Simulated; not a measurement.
# H5OSbSeSi: one molecule under many settings

Aim: run H5OSbSeSi under a spread of inputs, and see what each costs and gives.

Program: an electronic-structure code, Gaussian basis. Level of theory: the settings change from run to run. These are calculated values, not measurements.

1 further run of the same task is left out (for a known fault of the program). Runs told in other sessions of the task aren't counted.

## 1. The molecule

An earlier PBE0-D4 in a triple-zeta def2 set relaxation fixed the geometry. Sb takes a core potential in def2 sets; no spin-orbit term is included.

SMILES `[OH][SbH][SiH2][SeH]`, 9 atoms, charge 0, spin multiplicity 1.

Atoms are counted from 1 here; the program's logs count them from 0.

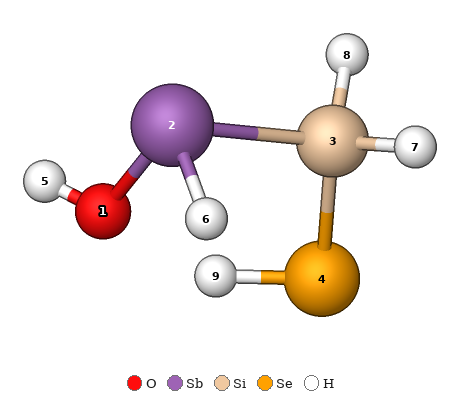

The structure; oxygen red, antimony purple, silicon light orange, selenium orange, hydrogen white; atoms are numbered from 1 in the order of the file.

## 2. RPA/def2-mTZVPP

Options: density fitting with def2-universal-jkfit, finite nuclei, high accuracy.

The input, in.yaml:

```yaml
crystal:
  periodic: [false, false, false]
  atoms:
    - {symbol: O, position_ang: [-0.975011, 1.274464, -1.090890]}
    - {symbol: Sb, position_ang: [0.924142, 0.698043, -1.250691]}
    - {symbol: Si, position_ang: [0.625773, -1.149778, 0.545500]}
    - {symbol: Se, position_ang: [-1.184684, -0.566786, 1.787452]}
    - {symbol: H, position_ang: [-1.385309, 1.311641, -1.958816]}
    - {symbol: H, position_ang: [1.452378, 1.784327, -0.039147]}
    - {symbol: H, position_ang: [1.832857, -1.231066, 1.410526]}
    - {symbol: H, position_ang: [0.455629, -2.473994, -0.113062]}
    - {symbol: H, position_ang: [-1.657273, 0.306949, 0.692029]}
basis:
  gaussian: {orbitals: def2-mTZVPP, fitting: {mean_field: def2-universal-jkfit}, nuclear_model: gaussian}
hamiltonian: {xc: {name: r2SCAN}}
correlation: {method: rpa}
accuracy: high
```

Run with:

```console
$ dft run in.yaml --threads 4 --pin off --events-out ev --progress --plain --max-ram 10444MiB
```

Output:

```text
Functional definition: r2SCAN
  name "r2SCAN"
  cite "Furness, Kaplan, Ning, Perdew & Sun, J. Phys. Chem. Lett. 11, 8208 (2020) doi:10.1021/acs.jpclett.0c02405"
  cite "Furness, Kaplan, Ning, Perdew & Sun, J. Phys. Chem. Lett. 11, 9248 (2020) doi:10.1021/acs.jpclett.0c03077"
  parent r2scan
  parameter k0 = 0.174
  parameter k1 = 0.065
  parameter a1 = 4.9479
  exchange = r2scan_x(k0 = k0, k1 = k1, a1 = a1)
  correlation = r2scan_c
779 factors; integrals over basis functions are off by at most 8.8e-1 eV
mean field evaluation 1: about -81889.5062 eV, gradient 5.9e1 eV
mean field evaluation 2: about -81889.5074 eV, gradient 5.9e1 eV
mean field evaluation 4: about -81894.2506 eV, gradient 1.8e1 eV
mean field evaluation 8: about -81895.4753 eV, gradient 3.8e-1 eV
mean field evaluation 16: about -81895.4745 eV, gradient 7.3e-5 eV
mean field -81895.47451330 eV, -3009.6031776173 hartree, gradient 4.9e-8 eV, S^2 0.000000; 0 other end points of the search recorded, 0 dependent functions left out
19 core orbitals not correlated: weight in the atoms' cores, before any rotation towards them, 1.000 or more for the frozen orbitals, at most 0.000 for the correlated occupied ones
reference -81792.18752416 eV, -3005.8074507770 hartree; 23, 23 occupied and 106, 106 virtual orbitals, 779 factors
Total energy: -81821.76081586 eV, -3006.8942492014 hartree
```

Wall time 4.8 s (4 threads of AMD EPYC 9R45, shared host).

## 3. SPW92/ANO-RCC-VTZP

Options: charge -1, multiplicity 2, coordinates scaled by 0.96, finite nuclei.

The input, in.yaml:

```yaml
crystal:
  periodic: [false, false, false]
  atoms:
    - {symbol: O, position_ang: [-0.936010, 1.223486, -1.047255]}
    - {symbol: Sb, position_ang: [0.887176, 0.670122, -1.200664]}
    - {symbol: Si, position_ang: [0.600742, -1.103787, 0.523680]}
    - {symbol: Se, position_ang: [-1.137297, -0.544115, 1.715954]}
    - {symbol: H, position_ang: [-1.329897, 1.259175, -1.880463]}
    - {symbol: H, position_ang: [1.394283, 1.712954, -0.037581]}
    - {symbol: H, position_ang: [1.759543, -1.181824, 1.354105]}
    - {symbol: H, position_ang: [0.437404, -2.375034, -0.108540]}
    - {symbol: H, position_ang: [-1.590982, 0.294671, 0.664347]}
basis:
  gaussian: {orbitals: ANO-RCC-VTZP, nuclear_model: gaussian}
total_charge: -1
magnetization: {spin_polarized: true, initial_magnetization: 1}
hamiltonian: {xc: {name: SPW92}}
output: {forces: true}
```

Launched as before.

Output:

```text
Functional definition: SPW92
  name "SPW92"
  cite "Dirac, Proc. Camb. Phil. Soc. 26, 376 (1930) doi:10.1017/S0305004100016108"
  cite "Slater, Phys. Rev. 81, 385 (1951) doi:10.1103/PhysRev.81.385"
  cite "Perdew & Wang, Phys. Rev. B 45, 13244 (1992) doi:10.1103/PhysRevB.45.13244"
  exchange = slater_x
  correlation = pw_c
1920 factors; their error is unknown
mean field evaluation 1: about -252175.8046 eV, gradient 2.9e1 eV
mean field evaluation 2: about -252160.8361 eV, gradient 6.9e1 eV
mean field evaluation 4: about -252178.8973 eV, gradient 6.2e0 eV
mean field evaluation 8: about -252179.1117 eV, gradient 2.5e-1 eV
mean field evaluation 16: about -252179.0585 eV, gradient 5.9e-4 eV
mean field evaluation 32: about -252178.9512 eV, gradient 2.9e0 eV
mean field -252179.05846889 eV, -9267.4094656266 hartree, gradient 2.7e-5 eV, S^2 0.750436; 3 other end points of the search recorded, 0 dependent functions left out
the calculation of the forces begins
reference -252179.05852392 eV, -9267.4094676490 hartree; 57, 56 occupied and 188, 189 virtual orbitals, 1920 factors
Total energy: -252179.05852392 eV, -9267.4094676490 hartree
Relativity: scalar
Atom 0 at    -0.936010     1.223486    -1.047255 Å, force    -1.439604     0.892956     3.474506 eV/Å
Atom 1 at     0.887176     0.670122    -1.200664 Å, force     2.715238    -1.545153    -1.835272 eV/Å
Atom 2 at     0.600742    -1.103787     0.523680 Å, force     0.311267     0.858394    -1.113441 eV/Å
Atom 3 at    -1.137297    -0.544115     1.715954 Å, force    -0.919310    -0.741774     2.496658 eV/Å
Atom 4 at    -1.329897     1.259175    -1.880463 Å, force    -1.461402     0.091099    -2.964447 eV/Å
Atom 5 at     1.394283     1.712954    -0.037581 Å, force     0.303571     0.882977     0.955413 eV/Å
Atom 6 at     1.759543    -1.181824     1.354105 Å, force     1.046333    -0.145405     0.998098 eV/Å
Atom 7 at     0.437404    -2.375034    -0.108540 Å, force    -0.070165    -1.376227    -0.577255 eV/Å
Atom 8 at    -1.590982     0.294671     0.664347 Å, force    -0.485928     1.083134    -1.434260 eV/Å
Dipole moment:     0.289047    -0.230481     0.200616 e Å
```

Wall time 5.5 s (4 threads of AMD EPYC 9R45, shared host); peak memory 0.96 GiB.

Largest force 3.865 eV/Å, ⟨S²⟩ 0.750.

## 4. PBE-QIDH/def2-mTZVPP

Set apart from the defaults: unrestricted orbitals, high accuracy.

The input, in.yaml:

```yaml
crystal:
  periodic: [false, false, false]
  atoms:
    - {symbol: O, position_ang: [-0.975011, 1.274464, -1.090890]}
    - {symbol: Sb, position_ang: [0.924142, 0.698043, -1.250691]}
    - {symbol: Si, position_ang: [0.625773, -1.149778, 0.545500]}
    - {symbol: Se, position_ang: [-1.184684, -0.566786, 1.787452]}
    - {symbol: H, position_ang: [-1.385309, 1.311641, -1.958816]}
    - {symbol: H, position_ang: [1.452378, 1.784327, -0.039147]}
    - {symbol: H, position_ang: [1.832857, -1.231066, 1.410526]}
    - {symbol: H, position_ang: [0.455629, -2.473994, -0.113062]}
    - {symbol: H, position_ang: [-1.657273, 0.306949, 0.692029]}
basis:
  gaussian: {orbitals: def2-mTZVPP}
magnetization: {spin_polarized: true, initial_magnetization: 0}
hamiltonian: {xc: {name: PBE-QIDH}}
accuracy: high
```

Launched as before.

Output:

```text
Functional definition: PBE-QIDH
  name "PBE-QIDH"
  cite "Brémond, Sancho-García, Pérez-Jiménez & Adamo, J. Chem. Phys. 141, 031101 (2014) doi:10.1063/1.4890314"
  cite "Perdew, Burke & Ernzerhof, Phys. Rev. Lett. 77, 3865 (1996) doi:10.1103/PhysRevLett.77.3865"
  parameter a = 3^(-1/3)
  parameter c = 1/3
  exchange = (1 - a)*pbe_x + a*exact_x
  correlation = (1 - c)*pbe_c + c*(mp2_os + mp2_ss)
3026 factors; integrals over basis functions are off by at most 7.5e-9 eV
mean field evaluation 1: about -81852.1533 eV, gradient 2.8e1 eV
mean field evaluation 2: about -81852.2028 eV, gradient 2.8e1 eV
mean field evaluation 4: about -81855.2015 eV, gradient 2.2e0 eV
mean field evaluation 8: about -81855.2360 eV, gradient 2.1e-1 eV
mean field evaluation 16: about -81855.2363 eV, gradient 1.3e-4 eV
mean field -81855.23629490 eV, -3008.1244503655 hartree, gradient 5.0e-8 eV, S^2 0.000000; 0 other end points of the search recorded, 0 dependent functions left out
19 core orbitals not correlated: weight in the atoms' cores, before any rotation towards them, 1.000 or more for the frozen orbitals, at most 0.000 for the correlated occupied ones
reference -81855.23629617 eV, -3008.1244504125 hartree; 23, 23 occupied and 106, 106 virtual orbitals, 3026 factors
second order -21.92357018 eV of doubles, -0.00000000 eV of singles
Total energy: -81862.54415290 eV, -3008.3930091937 hartree
```

Run time: 6 s. Hardware: 4 threads of AMD EPYC 9R45, shared host; peak memory 1.2 GiB.

⟨S²⟩ 0.000.

## 5. PBE0-DH/def2-SVP

This run has atoms shaken by 0.15 Å, relativity set to scalar, high accuracy, the search for lower states set to light.

The input, in.yaml:

```yaml
crystal:
  periodic: [false, false, false]
  atoms:
    - {symbol: O, position_ang: [-0.869602, 1.280414, -1.114950]}
    - {symbol: Sb, position_ang: [0.974475, 0.690893, -1.736843]}
    - {symbol: Si, position_ang: [0.588893, -1.144517, 0.549555]}
    - {symbol: Se, position_ang: [-0.975361, -0.368826, 1.755606]}
    - {symbol: H, position_ang: [-1.274780, 1.212424, -1.844985]}
    - {symbol: H, position_ang: [1.613372, 1.995808, 0.003005]}
    - {symbol: H, position_ang: [1.967342, -1.378233, 1.298716]}
    - {symbol: H, position_ang: [0.624588, -2.545761, -0.065856]}
    - {symbol: H, position_ang: [-1.889408, 0.454088, 0.789607]}
basis:
  gaussian: {orbitals: def2-SVP}
hamiltonian: {xc: {name: PBE0-DH}, pseudopotentials: {relativity: scalar}}
accuracy: high
scf: {lower_state_search: light}
output: {forces: true}
```

Launched as before.

Output:

```text
Functional definition: PBE0-DH
  name "PBE0-DH"
  cite "Brémond & Adamo, J. Chem. Phys. 135, 024106 (2011) doi:10.1063/1.3604569"
  cite "Perdew, Burke & Ernzerhof, Phys. Rev. Lett. 77, 3865 (1996) doi:10.1103/PhysRevLett.77.3865"
  parameter a = 1/2
  parameter c = 1/8
  exchange = (1 - a)*pbe_x + a*exact_x
  correlation = (1 - c)*pbe_c + c*(mp2_os + mp2_ss)
2523 factors; integrals over basis functions are off by at most 8.4e-9 eV
mean field evaluation 1: about -82465.1379 eV, gradient 4.6e1 eV
mean field evaluation 2: about -82465.4427 eV, gradient 4.6e1 eV
mean field evaluation 4: about -82469.6679 eV, gradient 4.3e0 eV
mean field evaluation 8: about -82469.7437 eV, gradient 4.9e-1 eV
mean field evaluation 16: about -82469.7451 eV, gradient 8.5e-4 eV
mean field -82469.74510388 eV, -3030.7072325668 hartree, gradient 5.7e-8 eV, S^2 0.000000; 0 other end points of the search recorded, 0 dependent functions left out
19 core orbitals not correlated: weight in the atoms' cores, before any rotation towards them, 1.000 or more for the frozen orbitals, at most 0.000 for the correlated occupied ones
reference -82469.74510559 eV, -3030.7072326295 hartree; 23, 23 occupied and 73, 73 virtual orbitals, 2523 factors
second order -22.32674556 eV of doubles, -0.00000000 eV of singles
the calculation of the forces begins
Total energy: -82472.53594879 eV, -3030.8097942252 hartree
Relativity: scalar
Atom 0 at    -0.869602     1.280414    -1.114950 Å, force     5.252619     0.582574     7.914788 eV/Å
Atom 1 at     0.974475     0.690893    -1.736843 Å, force     0.349694     0.821830     4.756940 eV/Å
Atom 2 at     0.588893    -1.144517     0.549555 Å, force     3.953973    -1.001643    -2.910775 eV/Å
Atom 3 at    -0.975361    -0.368826     1.755606 Å, force    -2.719104     1.490356     0.926348 eV/Å
Atom 4 at    -1.274780     1.212424    -1.844985 Å, force    -5.837956    -0.528202    -8.870520 eV/Å
Atom 5 at     1.613372     1.995808     0.003005 Å, force    -0.383051    -1.579678    -2.348934 eV/Å
Atom 6 at     1.967342    -1.378233     1.298716 Å, force    -1.357393     0.777962    -0.226232 eV/Å
Atom 7 at     0.624588    -2.545761    -0.065856 Å, force    -0.822859     0.520193     0.181451 eV/Å
Atom 8 at    -1.889408     0.454088     0.789607 Å, force     1.564076    -1.083392     0.576932 eV/Å
Dipole moment:    -0.082740    -0.098258    -0.606836 e Å
```

It took 7.5 s on 4 threads of AMD EPYC 9R45, shared host; peak memory 0.63 GiB.

Largest force 10.632 eV/Å, dipole 2.98 D.

(Part 1 of 2 ends here.)
